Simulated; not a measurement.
System: rocksalt MgS, space group Fm-3m, 2 atoms in the primitive cell, in a cell relaxed beforehand; cubic a = 5.203 Å. Here the cell is stretched along z by ±0.5 %, with x and y held, and the atoms are carried along without relaxing. Level of theory: r2SCAN, all-electron LAPW, no spin polarisation, no spin-orbit coupling, 8×8×8 k mesh, fixed occupations.

Unstrained, the conduction levels that are followed lie 3.46 eV (X) and 4.64 eV (Γ) above the valence top at Γ.

How will the band edges respond?

For each 1 % of strain: +16 meV at X [001], −40 meV at X [100]/[010] and −84 meV at Γ. For the X valleys E[001] − E[100] = Ξu (εzz − εxx), and the splitting is +56 meV for 1 %, so Ξu = 5.6 eV. The threefold valence top splits at 44 meV for each 1 % of strain; under tension the single level lies above the pair. With E(single) − E(pair) = 3b (εzz − εxx), b = +1.46 eV.

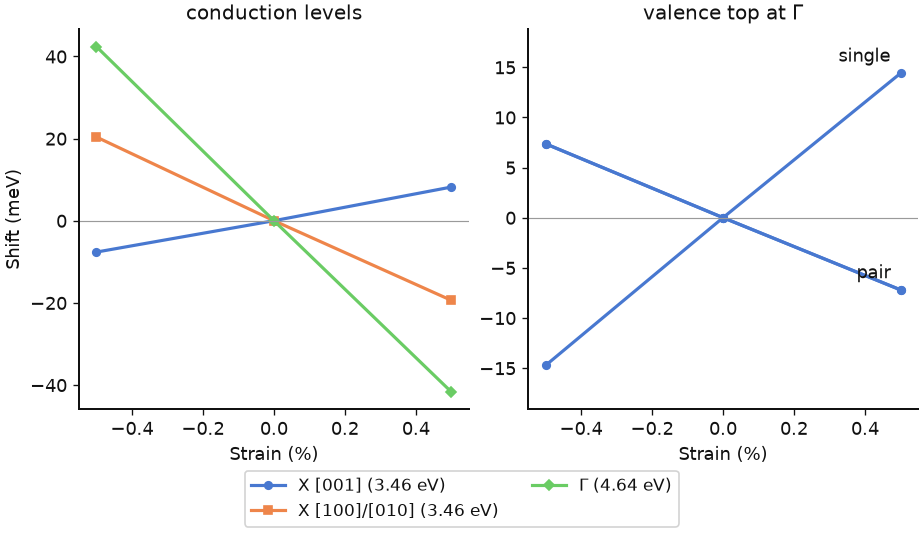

Shifts of the lowest conduction level at the points named, against the centre of the valence top at Γ (unstrained energies in the legend), and the splitting of that top about its centre. Directions are on the cubic axes.

LDA, GGA and most meta-GGA functionals understate gaps. Spin-orbit coupling, left out here, splits this threefold top even without strain.

Timing: 3 timed runs behind this (inputs of 2 atoms) took 6.7 to 10 s of wall time each, on one thread of Intel Xeon Platinum 8259CL (Skylake/Cascade Lake). Launch command: `dft run input.yaml --threads 1 --pin off --max-ram 3072MiB --backend cpu --events-out ev --progress --plain --runs-dir out`. The hosts were shared, and the program was a development build.
